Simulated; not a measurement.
# C₂H₈S₂Si: a spread of methods and bases, part 2 of 2

Gaussian basis; the settings change from run to run. Earlier steps stand in the parts before.

## Step 7: revPBE0/def2-SVP

Set apart from the defaults: coordinates scaled by 0.96, D4 dispersion, high accuracy.

in.yaml

```yaml
crystal:
  periodic: [false, false, false]
  atoms:
    - {symbol: C, position_ang: [-1.522499, 0.783681, -0.015191]}
    - {symbol: Si, position_ang: [0.076516, 0.062787, -0.359938]}
    - {symbol: C, position_ang: [0.630460, -0.983384, 0.982116]}
    - {symbol: S, position_ang: [-0.162526, -0.978956, -2.114730]}
    - {symbol: S, position_ang: [1.508255, 1.494373, -0.753774]}
    - {symbol: H, position_ang: [-1.472781, 1.376116, 0.849425]}
    - {symbol: H, position_ang: [-1.833838, 1.393020, -0.808733]}
    - {symbol: H, position_ang: [-2.243716, 0.036777, 0.138444]}
    - {symbol: H, position_ang: [0.741533, -0.426986, 1.865720]}
    - {symbol: H, position_ang: [1.553171, -1.426149, 0.757224]}
    - {symbol: H, position_ang: [-0.070237, -1.744212, 1.158174]}
    - {symbol: H, position_ang: [1.067283, -1.363263, -2.174814]}
    - {symbol: H, position_ang: [1.747866, 1.742691, 0.490379]}
basis:
  gaussian: {orbitals: def2-SVP}
hamiltonian: {xc: {name: revPBE0}, dispersion: d4}
accuracy: high
```

Started as:

```sh
$ dft run in.yaml --threads 4 --pin off --events-out ev --progress --plain --max-ram 10444MiB
```

What it wrote, cut to the lines that bear on the results:

```text
Functional definition: revPBE0
  name "revPBE0"
  cite "Zhang & Yang, Phys. Rev. Lett. 80, 890 (1998) doi:10.1103/PhysRevLett.80.890"
  cite "Adamo & Barone, J. Chem. Phys. 110, 6158 (1999) doi:10.1063/1.478522"
  cite "Perdew, Burke & Ernzerhof, Phys. Rev. Lett. 77, 3865 (1996) doi:10.1103/PhysRevLett.77.3865"
[...]
2803 factors; integrals over basis functions are off by at most 9.8e-9 eV
[...]
mean field -31738.03716662 eV, -1166.3513530592 hartree, gradient 4.0e-8 eV, S^2 0.000000; 0 other end points of the search recorded, 0 dependent functions left out
reference -31738.03716988 eV, -1166.3513531787 hartree; 33, 33 occupied and 89, 89 virtual orbitals, 2803 factors
Total energy: -31738.91975481 eV, -1166.3837875767 hartree
```

Wall time 2.1 s (4 threads of AMD EPYC 9R45, shared host).

## Step 8: SVWN5/6-31G

Set apart from the defaults: charge -1, multiplicity 2, restricted open-shell orbitals, a point charge of 1.00 e beside it.

in.yaml

```yaml
crystal:
  periodic: [false, false, false]
  atoms:
    - {symbol: C, position_ang: [-1.585936, 0.816334, -0.015823]}
    - {symbol: Si, position_ang: [0.079704, 0.065404, -0.374935]}
    - {symbol: C, position_ang: [0.656729, -1.024358, 1.023037]}
    - {symbol: S, position_ang: [-0.169298, -1.019746, -2.202843]}
    - {symbol: S, position_ang: [1.571099, 1.556639, -0.785182]}
    - {symbol: H, position_ang: [-1.534147, 1.433454, 0.884818]}
    - {symbol: H, position_ang: [-1.910248, 1.451062, -0.842431]}
    - {symbol: H, position_ang: [-2.337204, 0.038310, 0.144212]}
    - {symbol: H, position_ang: [0.772430, -0.444777, 1.943459]}
    - {symbol: H, position_ang: [1.617887, -1.485572, 0.788775]}
    - {symbol: H, position_ang: [-0.073164, -1.816887, 1.206431]}
    - {symbol: H, position_ang: [1.111754, -1.420066, -2.265431]}
    - {symbol: H, position_ang: [1.820694, 1.815303, 0.510811]}
basis:
  gaussian: {orbitals: 6-31G, point_charges: [{charge: 1.00, position_ang: [5.484, 0.556, -0.589]}]}
total_charge: -1
magnetization: {spin_polarized: false, initial_magnetization: 1}
hamiltonian: {xc: {name: SVWN5}}
output: {forces: true}
```

Same command.

What it wrote, cut to the lines that bear on the results:

```text
Functional definition: SVWN5
  name "SVWN5"
  cite "Dirac, Proc. Camb. Phil. Soc. 26, 376 (1930) doi:10.1017/S0305004100016108"
  cite "Slater, Phys. Rev. 81, 385 (1951) doi:10.1103/PhysRev.81.385"
  cite "Vosko, Wilk & Nusair, Can. J. Phys. 58, 1200 (1980) doi:10.1139/p80-159"
[...]
930 factors; integrals over basis functions are off by at most 2.7e-4 eV
[...]
mean field -31624.44950099 eV, -1162.1770833395 hartree, gradient 9.0e-6 eV, S^2 0.750000; 10 other end points of the search recorded, 0 dependent functions left out
[...]
reference -31624.44953263 eV, -1162.1770845025 hartree; 34, 33 occupied and 39, 40 virtual orbitals, 930 factors
Total energy: -31624.44953263 eV, -1162.1770845025 hartree
Atom 0 at    -1.585936     0.816334    -0.015823 Å, force    -0.025024     0.078438     0.139248 eV/Å
[...]
Atom 3 at    -0.169298    -1.019746    -2.202843 Å, force    -3.233058    -0.117060    -0.992745 eV/Å
Atom 4 at     1.571099     1.556639    -0.785182 Å, force     0.436579    -0.281601    -4.229720 eV/Å
Atom 5 at    -1.534147     1.433454     0.884818 Å, force     0.114142     0.366455     0.615283 eV/Å
Atom 6 at    -1.910248     1.451062    -0.842431 Å, force    -0.031362     0.193885    -0.399096 eV/Å
Atom 7 at    -2.337204     0.038310     0.144212 Å, force    -0.240554    -0.394497     0.017340 eV/Å
Atom 8 at     0.772430    -0.444777     1.943459 Å, force     0.134655     0.650470     0.544559 eV/Å
Atom 9 at     1.617887    -1.485572     0.788775 Å, force     0.472074    -0.218845    -0.251783 eV/Å
Atom 10 at    -0.073164    -1.816887     1.206431 Å, force    -0.407848    -0.393489    -0.001738 eV/Å
Atom 11 at     1.111754    -1.420066    -2.265431 Å, force     2.954742    -0.949284    -0.173090 eV/Å
Atom 12 at     1.820694     1.815303     0.510811 Å, force     0.842421     1.156226     4.748472 eV/Å
Dipole moment:    -0.858214    -0.379001     0.584816 e Å
```

It took 1.8 s on 4 threads of AMD EPYC 9R45, shared host.

Largest force 4.959 eV/Å.

## Step 9: SVWN5/def2-mTZVPP

This run has charge -1, multiplicity 2.

Edit in.yaml of step 8 so:

```diff
@@ -17,5 +17,5 @@
 basis:
-  gaussian: {orbitals: 6-31G, point_charges: [{charge: 1.00, position_ang: [5.484, 0.556, -0.589]}]}
+  gaussian: {orbitals: def2-mTZVPP}
 total_charge: -1
-magnetization: {spin_polarized: false, initial_magnetization: 1}
+magnetization: {spin_polarized: true, initial_magnetization: 1}
 hamiltonian: {xc: {name: SVWN5}}
```

Same command.

What it wrote, cut to the lines that bear on the results:

```text
Functional definition: SVWN5
  name "SVWN5"
  cite "Dirac, Proc. Camb. Phil. Soc. 26, 376 (1930) doi:10.1017/S0305004100016108"
  cite "Slater, Phys. Rev. 81, 385 (1951) doi:10.1103/PhysRev.81.385"
  cite "Vosko, Wilk & Nusair, Can. J. Phys. 58, 1200 (1980) doi:10.1139/p80-159"
[...]
1572 factors; their error is unknown
[...]
mean field -31627.76478608 eV, -1162.2989178194 hartree, gradient 7.2e-6 eV, S^2 0.750689; 10 other end points of the search recorded, 0 dependent functions left out
[...]
reference -31627.76482493 eV, -1162.2989192471 hartree; 34, 33 occupied and 125, 126 virtual orbitals, 1572 factors
Total energy: -31627.76482493 eV, -1162.2989192471 hartree
Atom 0 at    -1.585936     0.816334    -0.015823 Å, force    -0.015669    -0.364593     0.217199 eV/Å
Atom 1 at     0.079704     0.065404    -0.374935 Å, force    -0.653018    -0.940346    -0.734409 eV/Å
[...]
Atom 3 at    -0.169298    -1.019746    -2.202843 Å, force    -2.825890     0.702528     0.368463 eV/Å
Atom 4 at     1.571099     1.556639    -0.785182 Å, force     1.258896     1.430792    -1.781438 eV/Å
Atom 5 at    -1.534147     1.433454     0.884818 Å, force     0.086921     0.298544     0.545713 eV/Å
Atom 6 at    -1.910248     1.451062    -0.842431 Å, force    -0.014587     0.112437    -0.416586 eV/Å
Atom 7 at    -2.337204     0.038310     0.144212 Å, force    -0.275439    -0.029017     0.012633 eV/Å
Atom 8 at     0.772430    -0.444777     1.943459 Å, force     0.042987     0.188794     0.313653 eV/Å
Atom 9 at     1.617887    -1.485572     0.788775 Å, force     0.359829    -0.088441    -0.251873 eV/Å
Atom 10 at    -0.073164    -1.816887     1.206431 Å, force    -0.168996    -0.318124     0.159500 eV/Å
Atom 11 at     1.111754    -1.420066    -2.265431 Å, force     2.784480    -0.629513    -0.092454 eV/Å
Atom 12 at     1.820694     1.815303     0.510811 Å, force    -0.126529    -0.174164     1.188520 eV/Å
Dipole moment:    -0.177314    -0.071933     0.718218 e Å
```

Wall time 2.2 s (4 threads of AMD EPYC 9R45, shared host).

Largest force 2.935 eV/Å, ⟨S²⟩ 0.751.

## Step 10: LC-wPBE/def2-TZVP

Options: high accuracy, the search for lower states set to off.

Edit in.yaml of step 9 so:

```diff
@@ -17,6 +17,6 @@
 basis:
-  gaussian: {orbitals: def2-mTZVPP}
-total_charge: -1
-magnetization: {spin_polarized: true, initial_magnetization: 1}
-hamiltonian: {xc: {name: SVWN5}}
+  gaussian: {orbitals: def2-TZVP}
+hamiltonian: {xc: {name: LC-wPBE}}
+accuracy: high
+scf: {lower_state_search: off}
 output: {forces: true}
```

The command is unchanged.

What it wrote, cut to the lines that bear on the results:

```text
Functional definition: LC-wPBE
  name "LC-wPBE"
  cite "Vydrov & Scuseria, J. Chem. Phys. 125, 234109 (2006) doi:10.1063/1.2409292"
  cite "Heyd & Scuseria, J. Chem. Phys. 120, 7274 (2004) doi:10.1063/1.1668634"
  cite "Ernzerhof & Perdew, J. Chem. Phys. 109, 3313 (1998) doi:10.1063/1.476928"
  cite "Perdew, Burke & Ernzerhof, Phys. Rev. Lett. 77, 3865 (1996) doi:10.1103/PhysRevLett.77.3865"
  parent pbe
[...]
4066 factors; integrals over basis functions are off by at most 4.2e-8 eV
862 factors; integrals over basis functions are off by at most 9.3e-9 eV
[...]
mean field -31747.47552161 eV, -1166.6982062074 hartree, gradient 6.5e-8 eV, S^2 0.000000; 0 other end points of the search recorded, 0 dependent functions left out
[...]
reference -31747.47552161 eV, -1166.6982062074 hartree; 33, 33 occupied and 188, 188 virtual orbitals, 4066 factors
[...]
Atom 5 at    -1.534147     1.433454     0.884818 Å, force    -0.009378    -0.030966    -0.045775 eV/Å
Atom 6 at    -1.910248     1.451062    -0.842431 Å, force     0.019766    -0.033224     0.035345 eV/Å
Atom 7 at    -2.337204     0.038310     0.144212 Å, force     0.051537     0.039625    -0.012959 eV/Å
Atom 8 at     0.772430    -0.444777     1.943459 Å, force    -0.010708    -0.030376    -0.057689 eV/Å
Atom 9 at     1.617887    -1.485572     0.788775 Å, force    -0.045705     0.019193     0.007449 eV/Å
Atom 10 at    -0.073164    -1.816887     1.206431 Å, force     0.039514     0.046192    -0.014312 eV/Å
Atom 11 at     1.111754    -1.420066    -2.265431 Å, force    -0.155325     0.044151    -0.002130 eV/Å
Atom 12 at     1.820694     1.815303     0.510811 Å, force    -0.029193    -0.029920    -0.166292 eV/Å
Dipole moment:    -0.018563    -0.094324     0.492465 e Å
Checks for a lower state left out: stability, starts, cluster_reference, orbital_swaps, neighbouring_geometries, increment
```

It took 7.5 s on 4 threads of AMD EPYC 9R45, shared host; peak memory 1.2 GiB.

Largest force 0.270 eV/Å, dipole 2.41 D.

## Step 11: The runs in one table

```csv
level,charge,multiplicity,geometry,functions,energy (eV),time
CAM-B3LYP/pcseg-2,0,1,scaled,274,-31757.193,4.2 s
r2SCANh/cc-pVTZ-DK,0,1,relaxed,274,-31830.520,2.9 s
r2SCANh/6-31G*,0,1,"relaxed, point charge",103,-31750.247,1.4 s
revPBE/aug-cc-pVDZ,0,1,shaken,199,-31749.259,1.8 s
LC-wPBE/cc-pVDZ,-1,2,relaxed,122,-31742.704,8 s
revPBE0/def2-SVP,0,1,scaled,122,-31738.920,2.1 s
SVWN5/6-31G,-1,2,"relaxed, point charge",73,-31624.450,1.8 s
SVWN5/def2-mTZVPP,-1,2,relaxed,159,-31627.765,2.2 s
LC-wPBE/def2-TZVP,0,1,relaxed,221,-31747.476,7.5 s
```

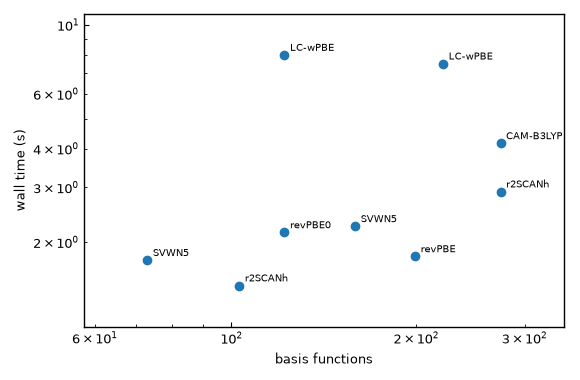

Wall time against the number of basis functions (shared host).

## Step 12: Summary of results

This closing draws on all 2 parts.

```
                                         quantity                  value
                                             runs                      9
                                         quickest  r2SCANh/6-31G*, 1.4 s
                                          slowest   LC-wPBE/cc-pVDZ, 8 s
spread of total energies, same state and geometry                83.0 eV
```

**Reading.** LC-wPBE/cc-pVDZ took 6 times as long as r2SCANh/6-31G*. The jobs differ in tasks and options as well as level. Total energies at one charge and spin differ by 83 eV between levels, so only differences within one level mean anything. Some of these runs are scalar-relativistic and others not, which shifts the totals of all-electron atoms past neon by several eV an atom and more; core potentials, where a basis has them, take the core out of the total altogether. At the PBE0-D4/def2-TZVP geometry and in the same state, the sound runs without point charges leave forces up to 0.27 eV/Å (LC-wPBE/def2-TZVP), against 5.7 eV/Å where the atoms were moved.
